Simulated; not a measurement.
# The vacancy V_Li in LiLaO2 (P2_1/c) at charge +1, part 2 of 2

Aim: the structure, spin and electronic states of V_Li in LiLaO2 (P2_1/c) with charge +1. The model is a cell of 64 host atoms with 1 Li taken out.

Plane-wave PAW DFT, PBEsol and r2SCAN; relaxation and single points of a defect supercell at fixed charge in a uniform background.

So far: Set-up; Geometry, PBEsol.

## 3. Single point on the relaxed structure

Level of this step: plane-wave PAW DFT, PBEsol; single point of a charged defect supercell on the structure relaxed with PBEsol.

The relaxed structure is kept and the sampling changed to a 2×2×2 shifted mesh. This run also reports how far each state near the gap is spread, and the spin density at the nuclei.

The sampling is now a 2×2×2 shifted mesh.

Contents of qp1_M2.point/input.yaml:

```yaml
crystal:
  checkpoint: "../qp1_M2.relax.run"
  host: checkpoint
total_charge: 1
basis:
  ecutwfc: 420
  xc_grid: 2
hamiltonian:
  xc: pbesol
kpoints:
  mp_grid: { grid: [2, 2, 2], shift: [0.5, 0.5, 0.5] }
magnetization:
  spin_polarized: true
  initial_magnetization: 2
  spin_locking: { lock_magnetization: hard }
scf:
  occupations: { method: fermi_dirac, width: 0.01 }
  max_iter: 100
output:
  forces: true
  eigenvalues: true
  charged_corrections:
    epsilon: [4.5, 4.58, 4.51]
    static_epsilon: [[20.94, 0.0, 1.74], [0.0, 19.87, 0.0], [1.74, 0.0, 23.55]]
    defect_position: [0.664295, 0.67611, 0.652774]
  eigenstates: { localisation: true }
  populations: true
  efg: {}
checkpoint:
  read: "../qp1_M2.relax.run"
  write: "../qp1_M2.point.run"
  compress: false
  write_wavefunctions: false
  write_every: 100000
```

On the command line:

```sh
$ dft run input.yaml --threads 4 --pin off --max-ram 7536MiB --backend cpu --events-out ev --progress --plain --runs-dir out
```

Numbers of over 12 decimals in the logs are rounded to 6 here.

What it wrote:

```text
[...]
crystal.checkpoint: the structure is that of <dir>, a `relax` run, at its step 7: its result, under pbesol at a charge of 1 e; 63 atoms read, 0 with a starting moment; crystal.structure_sha256 for this input is
La: projections on atomic orbitals take those of the free atom [Kr 4d10] 4f0 5s2 5p6 5d1 6s2, of charge +0.00 (hamiltonian.pseudopotentials.projection_atoms); the dataset's partial waves leave at most 1.9e-5 of an orbital's norm unspanned inside its sphere
La: output.efg is read without spin–orbit coupling, which moves field gradients at and beside such atoms by some per cent and up to a factor of two; PAW files take it under magnetization.noncollinear and magnetization.spin_orbit
[...]
Crystal: 63 atoms, lattice volume = 819.245 Å³
Basis set: ecut = 420 eV, 16015 PW (Γ), exchange–correlation on 150×128×150 points (8 copies of the dense FFT grid, shifted against one another)
Bands: 270, of which v1, the nominal top of the filled ones, is band 206 counted from 1 (205 counted from 0)
Symmetry: 1 space group operations
[...]
k-points: 4 of 8 (time reversal used)
[...]
Stability of the state it starts from, as read at its close in the collinear treatment: not read negative (Ritz values of 1 − χ₀K, real part plus size of imaginary part, from 0.99 to 1.2, by its mixing steps under no symmetry); [...]
Starting moments: Σ|m| = 2 μB on 63 of 63 sites; this step starts from the density that it was given
[...]
iter 1 solved again at ethr=9.22e-6 eV; its pass at ethr=3.10e-3 eV (dr2=3.80e-2 eV) is discarded
SCF iter   1: F=—  HF=-119678.443356 eV  |F-HF|=—  |Δ(HF+E_count)|=         —  Δρ=2.35e-3 (↑8.59e-5 ↓2.35e-3)  dr2=3.72e-2  dr2_m=1.06e-2  M=2.000 μB ∫|m|=2.234 μB  β_m=0.30  ethr=9.22e-6  ⟨swp⟩=10.0  Hψ=14871  notcnv=0  defer=5
[...]
spin=Collinear: Kerker preconditioning applied to the charge; magnetization (m = ρ↑ − ρ↓) channel mixes plain (no charge-response kernel on spin).
SCF iter   2: F=—  HF=-119678.441473 eV  |F-HF|=—  |Δ(HF+E_count)|=   1.88e-3  Δρ=1.38e-3 (↑3.25e-4 ↓1.38e-3)  dr2=8.17e-3  dr2_m=4.30e-3  M=2.000 μB ∫|m|=2.233 μB  β_m=0.44  ethr=9.04e-6  ⟨swp⟩=4.1  Hψ=2893  notcnv=0  defer=2
[...]
SCF iter  15: F=-119678.441379 eV  HF=-119678.441379 eV  |F-HF|=1.86e-9  |Δ(HF+E_count)|=  8.59e-10  Δρ=3.46e-7 (↑2.04e-7 ↓3.46e-7)  dr2=3.58e-9  dr2_m=1.42e-10  M=2.000 μB ∫|m|=2.236 μB  ethr=3.06e-12  ⟨swp⟩=2.0  Hψ=3785  notcnv=0
SCF 1 converged in 15 iterations: F = -119678.441379 eV  dr2 = 3.58e-9
[...]
SCF converged after 15 iterations
[...]
Magnetization: 2.0000 μB (207.0000 up, 205.0000 down)
Absolute magnetization: 2.2379 μB (∫|ρ↑−ρ↓|, with the PAW one-centre terms)
[...]
Per-site moments (μB) at R_I (Å): [(-0.000442068, 0.787929), (-0.000352297, 0.786727), (-0.00053274, 0.786690), [... 60 left out ...]
Free energy (F): -119678.441379 eV
[...]
Internal energy: -119678.434160 eV  (E = F + TS)
E sigma→0 (E₀):  -119678.437769 eV
Entropy (-TS):   -0.007220 eV (-0.115 meV/atom)
Fermi energy:    8.424278 (↑ 10.451449, ↓ 8.401401) eV
[...]
--- Forces (eV/Å), atoms counted from 1 ---
  atom   1  Li     0.01487714     0.01244933     0.01340035
  atom   2  Li     0.01095349     0.00052976    -0.00068609
  [... 16 atoms left out ...]
  atom  19  La    -0.03437555    -0.01881647     0.00636199
  [... 6 atoms left out ...]
  atom  26  La     0.07502446    -0.02664111    -0.02682893
  atom  27  La     0.00079585    -0.01599645     0.05168349
  [... 3 atoms left out ...]
  atom  31  La    -0.03300275     0.02861208    -0.07947999
  [... 7 atoms left out ...]
  atom  39  O     -0.01610320    -0.00311417     0.03337205
  [... 3 atoms left out ...]
  atom  43  O     -0.03156710     0.02874137     0.00506987
  [... 7 atoms left out ...]
  atom  51  O      0.04548006    -0.02986472    -0.00316459
  [... 3 atoms left out ...]
  atom  55  O      0.00730341    -0.01705664     0.00214017
  atom  56  O     -0.02528212     0.02744489     0.01319558
  [... 7 atoms left out ...]
  max |Σ_I F_I| component: 1.67e-5 eV/Å
--- PAW observables at the nuclei: V_zz in 10²¹ V/m², potentials from the cell's mean, atoms counted from 1 ---
  atom   1  Li V_zz =    -0.126000   η = 0.9553   by run symmetry: allowed
            electrostatic potential = -173.983670 V   contact ρ = 93.089064 e/Å³   contact ρ_s (e/Å³): all electrons -0.005445, valence -0.005373
  [... 34 lines on atoms farther from the defect left out ...]
  atom  19  La V_zz =    +6.542903   η = 0.4287   by run symmetry: allowed
[...]
atom  26  La V_zz =    -7.076336   η = 0.8193   by run symmetry: allowed
[...]
atom  27  La V_zz =   +11.688447   η = 0.6290   by run symmetry: allowed
[...]
atom  31  La V_zz =    +6.480894   η = 0.6732   by run symmetry: allowed
[...]
atom  39  O  V_zz =    -1.388006   η = 0.7999   by run symmetry: allowed
[...]
atom  43  O  V_zz =    +1.213530   η = 0.5639   by run symmetry: allowed
[...]
atom  51  O  V_zz =    +1.685183   η = 0.9800   by run symmetry: allowed
[...]
atom  55  O  V_zz =    -1.934853   η = 0.1556   by run symmetry: allowed
[...]
atom  56  O  V_zz =    -1.519421   η = 0.7935   by run symmetry: allowed
[...]
--- Charged-cell corrections in eV (Makov–Payne, q = +1.000 e, ε = [4.500, 4.580, 4.510] of the electrons, [[20.940, 0.000, 1.740], [0.000, 19.870, 0.000], [1.740, 0.000, 23.550]] with the ions) ---
[...]
F Makov-Payne    = n/a  (the rows are of the electrons' constant alone; dft place-levels tells what screens the charge)
[...]
--- Band table (eV; the first three rows and the last of 8) ---
[...]
[... further k-points left out ...]
--- Löwdin populations: 63 sites ---
  site symbol       q [e]    m [muB]
     0     Li      2.2534    -0.0012
     1     Li      2.2548    -0.0009
  [... 16 atoms left out ...]
    18     La     10.2141    -0.0013
  [... 6 atoms left out ...]
    25     La     10.1824    -0.0056
    26     La     10.1530    -0.0076
  [... 3 atoms left out ...]
    30     La     10.1170    -0.0083
  [... 7 atoms left out ...]
    38      O      6.5367     0.0665
  [... 3 atoms left out ...]
    42      O      6.5603     0.0744
  [... 7 atoms left out ...]
    50      O      6.5929     0.0994
  [... 3 atoms left out ...]
    54      O      6.6243     0.0557
    55      O      6.6934     0.0560
  [... 7 atoms left out ...]
  spilling = 0.004199 (of n_electrons = 412.000000)
```

It took 4.2 min on 4 threads of Arm Neoverse V1, shared host; peak memory 4.7 GiB.

In the SCF lines HF is the Harris–Foulkes energy and dr2 the Hartree energy of the density residual, in eV; the loop may stop once dr2 is under the threshold and the program's other checks hold. Hψ counts applications of the Hamiltonian.

Under PBEsol at a 2×2×2 shifted mesh the largest force component on this structure is 0.08 eV/Å.

From eigenstates.tsv, first k-point; energies on the run's zero. The participation number counts the atoms that a state is spread over, of 63; bands count from 0.

| spin | band | energy (eV) | occupation | participation | largest share on | share |
| --- | --- | --- | --- | --- | --- | --- |
| down | 199 | 8.182 | 1.00 | 30.5 | O60 | 0.06 |
| down | 200 | 8.225 | 1.00 | 26.8 | O58 | 0.10 |
| down | 201 | 8.272 | 1.00 | 33.8 | O52 | 0.07 |
| down | 202 | 8.291 | 1.00 | 29.5 | O57 | 0.07 |
| down | 203 | 8.306 | 1.00 | 30.0 | O51 | 0.08 |
| down | 204 | 8.329 | 1.00 | 25.1 | O43 | 0.11 |
| down | 205 | 8.459 | 0.00 | 31.0 | O47 | 0.06 |
| down | 206 | 8.489 | 0.00 | 26.3 | O51 | 0.07 |
| down | 207 | 12.631 | 0.00 | 38.7 | La25 | 0.06 |
| down | 208 | 12.664 | 0.00 | 39.5 | La30 | 0.05 |
| down | 209 | 12.681 | 0.00 | 35.4 | La27 | 0.07 |
| up | 201 | 8.176 | 1.00 | 34.6 | O52 | 0.06 |
| up | 202 | 8.190 | 1.00 | 27.5 | O51 | 0.10 |
| up | 203 | 8.201 | 1.00 | 31.2 | O48 | 0.06 |
| up | 204 | 8.225 | 1.00 | 32.0 | O49 | 0.06 |
| up | 205 | 8.324 | 1.00 | 32.2 | O32 | 0.05 |
| up | 206 | 8.347 | 1.00 | 30.9 | O63 | 0.06 |
| up | 207 | 12.626 | 0.00 | 38.7 | La25 | 0.06 |
| up | 208 | 12.659 | 0.00 | 39.5 | La20 | 0.05 |
| up | 209 | 12.677 | 0.00 | 35.6 | La27 | 0.07 |
| up | 210 | 12.724 | 0.00 | 37.1 | La19 | 0.06 |
| up | 211 | 12.832 | 0.00 | 31.8 | La28 | 0.07 |

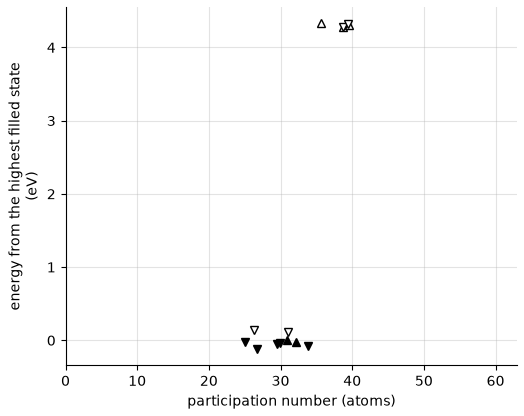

States next to the filling edge at the first k-point: energy against spread. Filled marks are occupied, open marks empty; triangles up and down are the spins.

Valence electrons by atom (Löwdin), nearest atoms first, with the excess over far atoms of the same element, which can also hold differences between inequivalent host sites (the log counts sites from 0):

| atom | distance from the centre (Å) | electrons | excess |
| --- | --- | --- | --- |
| O51 | 2.12 | 6.593 | -0.084 |
| O55 | 2.20 | 6.624 | -0.053 |
| O43 | 2.24 | 6.560 | -0.117 |
| O39 | 2.28 | 6.537 | -0.141 |
| La31 | 2.53 | 10.117 | -0.102 |
| La27 | 2.81 | 10.153 | -0.066 |
| O56 | 2.93 | 6.693 | 0.016 |
| La26 | 3.06 | 10.182 | -0.036 |

The largest moments in the atoms' spheres: O46 0.10, O47 0.09, O49 0.08, O32 0.08, O44 0.08, O51 0.08 μB.

Isotropic hyperfine couplings from the contact spin densities (Fermi contact term with core polarisation, no dipolar part), the largest:

| atom | isotope | distance from the centre (Å) | contact spin density (e/Å³) | A (MHz) |
| --- | --- | --- | --- | --- |
| La20 | 139La | 4.61 | -0.126 | -5.9 |
| La24 | 139La | 5.34 | -0.106 | -5.0 |
| La22 | 139La | 3.61 | -0.0996 | -4.7 |
| La19 | 139La | 3.16 | -0.0992 | -4.7 |
| La30 | 139La | 5.70 | -0.0970 | -4.6 |
| La31 | 139La | 2.53 | -0.0945 | -4.5 |
| La18 | 139La | 5.76 | -0.0938 | -4.4 |
| La27 | 139La | 2.81 | -0.0867 | -4.1 |
| La25 | 139La | 6.46 | -0.0846 | -4.0 |
| La21 | 139La | 5.24 | -0.0763 | -3.6 |

## 4. Single point on the relaxed structure, r2SCAN

r2SCAN on the same structure is run to see how far the result rests on the functional, though not on the errors that semilocal functionals share; the sampling changes too, to one point at (¼, ¼, ¼), so differences hold both changes.

The sampling is now one point at (¼, ¼, ¼).

Contents of qp1_M2.r2scan/input.yaml:

```yaml
crystal:
  checkpoint: "../qp1_M2.relax.run"
  host: checkpoint
total_charge: 1
basis:
  ecutwfc: 500
  xc_grid: 2
hamiltonian:
  xc: r2scan
kpoints:
  mp_grid: { grid: [1, 1, 1], shift: [0.25, 0.25, 0.25] }
magnetization:
  spin_polarized: true
  initial_magnetization: 2
  spin_locking: { lock_magnetization: hard }
scf:
  occupations: { method: fermi_dirac, width: 0.01 }
  max_iter: 100
output:
  forces: true
  eigenvalues: true
  charged_corrections:
    epsilon: [4.5, 4.58, 4.51]
    static_epsilon: [[20.94, 0.0, 1.74], [0.0, 19.87, 0.0], [1.74, 0.0, 23.55]]
    defect_position: [0.664295, 0.67611, 0.652774]
checkpoint:
  write: "../qp1_M2.r2scan.run"
  compress: false
  write_wavefunctions: false
  write_every: 100000
```

What it wrote:

```text
[...]
Warning: where an SCF of this run starts from atoms to list the orders of its open shells, La (sites 15, 16, 17, 18, 19, 20, 21, 22, 23, 24, 25, 26, 27, 28, 29, 30, from 0) starts with 0.13 μB on its 4f shell, in the place of the 0.03 μB that the deck gives [...]
Warning: This run holds its total moment fixed (magnetization.spin_locking.lock_magnetization: hard) and mixes its density by anderson or broyden (scf.mixing.algorithm, typed or taken by auto). [...]
[...]
Crystal: 63 atoms, lattice volume = 819.245 Å³
Basis set: ecut = 500 eV, 20857 PW (Γ), exchange–correlation on 162×144×162 points (8 copies of the dense FFT grid, shifted against one another)
Bands: 270, of which v1, the nominal top of the filled ones, is band 206 counted from 1 (205 counted from 0)
Symmetry: 1 space group operations
[...]
k-points: 1
[...]
Fermi energy:    8.298172 (↑ 10.605496, ↓ 8.298149) eV
[...]
--- Forces (eV/Å), atoms counted from 1 ---
  atom   1  Li     0.01244497    -0.02446962    -0.00405020
  atom   2  Li     0.00300772    -0.02429074    -0.01765387
  [... 16 atoms left out ...]
  atom  19  La     0.00736175     0.07940701     0.03525643
  [... 6 atoms left out ...]
  atom  26  La    -0.02261316    -0.05213056    -0.04793992
  atom  27  La    -0.01095023    -0.00868899    -0.05017667
  [... 3 atoms left out ...]
  atom  31  La     0.01086952    -0.05880439     0.02941983
  [... 7 atoms left out ...]
  atom  39  O     -0.10455380    -0.01713900    -0.03401479
  [... 3 atoms left out ...]
  atom  43  O     -0.13407513    -0.00101193     0.00405208
  [... 7 atoms left out ...]
  atom  51  O     -0.05422822     0.00247710    -0.09175293
  [... 3 atoms left out ...]
  atom  55  O     -0.04375289     0.08737924     0.14298737
  atom  56  O      0.00130173    -0.03887124     0.11419735
  [... 7 atoms left out ...]
  max |Σ_I F_I| component: 1.06e-3 eV/Å
[...]
--- Band table (eV) ---
[...]
[key lines of the parts left out:]
SCF converged after 18 iterations
Magnetization: 2.0000 μB (207.0000 up, 205.0000 down)
Free energy (F): -121621.767925 eV
```

Wall time 2.1 min (4 threads); peak memory 3.6 GiB.

Under r2SCAN at one point at (¼, ¼, ¼) the largest force component on this structure is 0.15 eV/Å, so it isn't at rest in these settings. Filled and empty levels lie 0.14 eV apart, against 0.12 eV under PBEsol at the same k-points.

The largest moments in the atoms' spheres: O49 0.11, O46 0.11, O51 0.10, O44 0.09, O47 0.09, O32 0.08 μB.

From the caveats of place-levels on the PBEsol run of this state at a 2×2×2 shifted mesh, each cut to its opening words:

- charge +1 (2 μB): it parts from the run at its places by a charge that spreads by about 3.5 Å along one vector (1.3 Å or more is wide), by its potential at epsilon [4.5, 4.58, [...]
- charge +1 (2 μB): its displacements don't fall off away from the defect: farther atoms stand 0.036 Å off the host's places
- charge +1 (2 μB): its moments are held at its close (magnetization.spin_locking), by a field of 0.023 eV a Bohr magneton, and its energy and levels are of the state that this [...]

## 5. Outcome

```json
{
  "charge": "+1",
  "total moment": "2.00 μB, locked in the input",
  "energy gained in the first finished relaxation of this state as set up": "1.22 eV, from the randomly displaced start",
  "largest displacement from the ideal sites (PBEsol)": "0.23 Å",
  "atoms nearest to the centre (PBEsol)": "O 2.12, O 2.20, O 2.24, O 2.28, La 2.53, La 2.81 Å",
  "states at the filling edge": "filled in part",
  "largest moment in an atom's sphere": "0.11 μB on O49; 2 others come within a tenth of that"
}
```

**Reading.** At charge +1 the cell relaxes by 1.22 eV from its start (a figure that depends in part on that start) in its first finished relaxation; after the last one (PBEsol) atoms stand up to 0.23 Å from the ideal sites. place-levels (PBEsol) holds charge +1 at 0 μB (lowest) and 2 μB (0.02 eV over the lowest), and puts (+1/0) at 0.00 eV (with band filling) above the valence top, with a gap of 3.74 eV. The energy fell by 1.220 eV from the randomly displaced start; against the sites as typed, La31 ends farthest off, by 0.23 Å, once the mean shift is taken out. Under PBEsol at a 2×2×2 shifted mesh, some levels at the filling edge are filled in part, under a smearing of 0.01 eV. Under PBEsol the spin or a carrier reads as spread out; as far as it is, those hyperfine couplings shrink as the cell grows and aren't those of a centre alone. Under r2SCAN at one point at (¼, ¼, ¼), the place-levels run that reads this state adds a band-filling term of -0.10 eV, which it does where it finds carriers beyond a band edge of the host. What this leaves open: PBEsol makes the gap too small and tends to spread out bound carriers; spin–orbit coupling, which can matter with heavy atoms, is left out.

[Logs are printed without paths, hosts, clocks, repeated set-up lines and the standing remarks that a program may print on its own settings, such as how far it seeks lower states.]

[Hosts, paths, dates, database ids (printed as entryN), source tags and the programs' standing remarks are cut or masked in the printed files.]

[A defect's name tells the site on which it was built; relaxed atoms can leave that site.]

[For some hosts the program warned that the k-mesh of the response run may be too coarse for force constants and the static dielectric constant; such warnings are not shown here.]
